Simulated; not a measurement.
# FeH2S2 (model structure): convergence and level of theory in optics, part 2 of 2

How far do the settings move the optical read-outs of FeH2S2 (model structure)? The cell was made here by substitution or stacking, whether or not such a phase is known.

DFT, PBE, plane-wave PAW, default files, scalar-relativistic, independent-particle optical response without local fields.

So far. Step 6 (Uniaxial strain, x +6.0 %): The static polarisability goes from 13.8 to 12.7 Å, the least direct gap goes from 0.244 to 0.218 eV, the onset goes from 0.244 to 0.218 eV and the strongest peak, at 10.5 eV before, now lies at 6.35 eV, at 1.9 times the base run's time.

### Step 8. Functional PBEsol

Another local or semilocal functional on the same cell shows how much of the result is the choice of functional.

This step: DFT, PBEsol, plane-wave PAW, default files, scalar-relativistic, independent-particle optical response without local fields.

Input file input.yaml:

```yaml
crystal:
  lattice:
    - [3.7383338892, 0.0, 0.0]
    - [-1.8691669446, 3.2374921158, 0.0]
    - [0.0, 0.0, 20.2]
  atoms:
    - { symbol: Fe, position: [0.6666666667, 0.3333333333, 0.5], spin: 3.0 }
    - { symbol: S, position: [0.0, 0.0, 0.5613871728] }
    - { symbol: S, position: [0.3333333333, 0.6666666667, 0.4386128272] }
    - { symbol: H, position: [0.0, 0.0, 0.6285992462] }
    - { symbol: H, position: [0.3333333333, 0.6666666667, 0.3714007538] }
magnetization:
  spin_polarized: true
kpoints:
  mp_grid: { grid: [8, 8, 1] }
scf:
  occupations: { method: gaussian, width: 0.02 }
hamiltonian:
  xc: pbesol
  pseudopotentials: { kind: paw }
output:
  optics:
    e_range: [0, 20]
    de: 0.05
    sigma: 0.1
    nscf_kmesh: { grid: [12, 12, 1] }
    bands: { spectra_wanted_up_to: 20 }
```

On the command line:

```bash
dft run input.yaml --threads 4 --pin off --max-ram 8192MiB --backend cpu --events-out ev --progress --plain --runs-dir out
```

Numbers of over 12 decimals in the logs are rounded to 6 here.

The program printed:

```text
[...]
Crystal: 5 atoms, lattice volume = 244.477 Å³
Basis set: ecut = 420 eV, 4795 PW (Γ)
Bands: 22, of which v1, the nominal top of the filled ones, is band 15 counted from 1 (14 counted from 0)
[...]
k-points: 10 of 64
[...]
SCF 1 converged in 17 iterations: F = -6250.056857 eV  dr2 = 5.36e-12
[...]
SCF converged after 17 iterations
Magnetization: 4.0000 μB (17.0000 up, 13.0000 down)
[...]
Free energy (F): -6250.056857 eV
[...]
Fermi energy:    -0.667491 eV
[...]
(head of the table of spectra)
# eps_inf(xx yy zz) = 17.772699 17.772699 2.426704
# eps_inf_bands = all
# eps_inf_summed_bands(xx yy zz) = 17.759613 17.759613 2.414228
# eps_inf_completed(xx yy zz) = 17.772699 17.772699 2.426704
# k_sum = mesh_cells
# eps2_relative_error = 0.0013
# eps_inf_relative_error = 0.0037
# smearing_carriers = left_out (output.optics.smearing_carriers)
# f_sum_n_eff(xx yy zz) = 17.362751 17.362751 17.618935 of n_electrons = 30.000000
# f_sum_n_eff_momentum_only(xx yy zz) = 18.685733 18.685733 19.014345
# n_bands = 101
# n_bands_set_by = photon_energy
# valid_up_to_ev = 26.314809
# evaluated_top_ev = 119.300000
# all_electron_strengths = true
# band_completion = completed
# lanczos_steps = 7
# wanted_up_to_ev = 20.000000
# change_inside_cells = 0.0008 (estimated)
```

Run time: 33 s. Hardware: 4 threads of Intel Xeon Platinum 8488C (Sapphire Rapids), shared host; peak memory 1.6 GiB.

This step gave:

* magnetization: 4.000 μB
* absolute magnetization: 4.031 μB
* site moments: 3.385, 0.04534, 0.04534, 0.001891, 0.001891 μB
* static polarisability along x: 26.96 Å
* onset (0.5 % absorbance, or the direct gap if higher): 0.1560 eV
* strongest absorbance peak: 7.600 eV
* peak absorbance: 12.87 %
* least direct gap on the mesh: 0.1560 eV
* bands summed: 101
* spectra valid up to: 26.31 eV
* program's estimate of the k-sum error in Im epsilon: 0.13 %
* electrons in the f-sum: 17.36

The gap is nearly closed at this step, so fixed occupations are doubtful.

The absorbance of the free sheet has structure finer than the step of the table below, so its rows give means over 1 eV, whole bins alone (the curve runs from 0 to 20 eV). Peaks (eV: height): base run 3.5: 7.28, 4.5: 8.33, 7.2: 12.3, 7.6: 12.1, 8.8: 12.0, 10.5: 12.5, 13.9: 8.14; functional PBEsol 0.4: 7.41, 4.3: 8.71, 7.2: 12.5, 7.6: 12.9, 8.8: 11.8, 10.4: 12.5, 13.4: 7.89.

The runs together. The absorbance of the free sheet by photon energy; means over each step:

```tsv
photon energy (eV)	base run (%)	functional PBEsol (%)
1	1.11	0.960
2	1.20	1.09
3	3.12	3.16
4	5.75	5.94
5	5.36	5.27
6	5.60	6.50
7	11.4	11.5
8	10.7	10.6
9	10.2	10.1
10	10.00	10.2
11	9.82	9.60
12	7.59	7.37
13	7.04	6.98
14	7.02	6.78
15	5.46	5.33
16	3.63	3.47
17	3.20	3.10
18	2.69	2.66
19	2.35	2.28
```

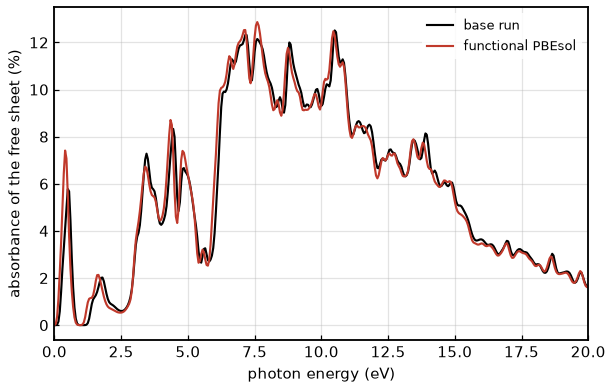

Absorbance of the free sheet against photon energy.

The static polarisability goes from 13.8 to 27.0 Å, the least direct gap goes from 0.244 to 0.156 eV, the onset goes from 0.244 to 0.156 eV and the strongest peak, at 10.5 eV before, now lies at 7.60 eV, at about the same cost.

### Step 9. The ladder

Times are for 4 threads of Intel Xeon Platinum 8488C (Sapphire Rapids), shared host. The series side by side:

```tsv
no.	run	strongest absorbance peak (eV)	time	memory (GiB)
1	spectrum	10.52	33 s	1.6
2	line width, 0.2 eV	7.090	33 s	1.6
3	functional LDA	10.44	54 s	1.6
4	uniaxial strain, x +6.0 %	6.351	62 s	2.6
5	open boundary along the normal	7.549	70 s	2.3
6	functional PBEsol	7.600	33 s	1.6
```

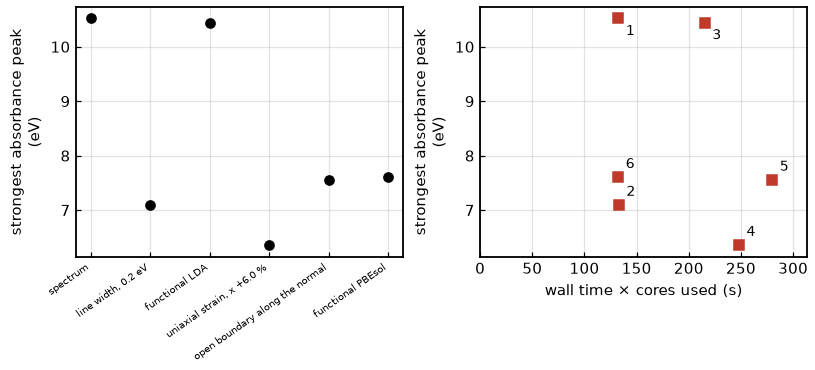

The series as plots; the last panel sets the first result against cost, with the runs numbered as in the table.

### Step 10. Results

```yaml
static_polarisability_along_x: 13.8 Å
onset_0p5_absorbance_or_the_direct_gap_if_higher: 0.244 eV
strongest_absorbance_peak: 10.5 eV
peak_absorbance: 12.6 %
```

The static polarisability moves most in “functional PBEsol” (+95 %), “line width, 0.2 eV” (+11 %) and “uniaxial strain, x +6.0 %” (-8 %). It changes by under 1 % in “open boundary along the normal”. Lines 0.1 eV wide carry a tail of absorption under the direct gap, past the threshold already at 0.19 eV. Excitons and phonon-assisted transitions are missing, and so are local fields; PBE gaps are as a rule too small, which pulls the onset down and the polarisability up. In the base run ε includes the program's bounded estimate of what the bands above those summed add. The magnetic state comes from one start and need not be the lowest. In the base run the cell is 20.2 Å high, and the in-plane polarisability is (ε − 1) times that height over 4π; a run in another cell uses its own height.

[Logs are printed without paths, hosts, clocks, repeated set-up lines and the standing remarks that a program may print on its own settings, such as how far it seeks lower states.]

[Hosts, paths, dates, database ids (printed as entryN), source tags and the programs' standing remarks are cut or masked in the printed files.]
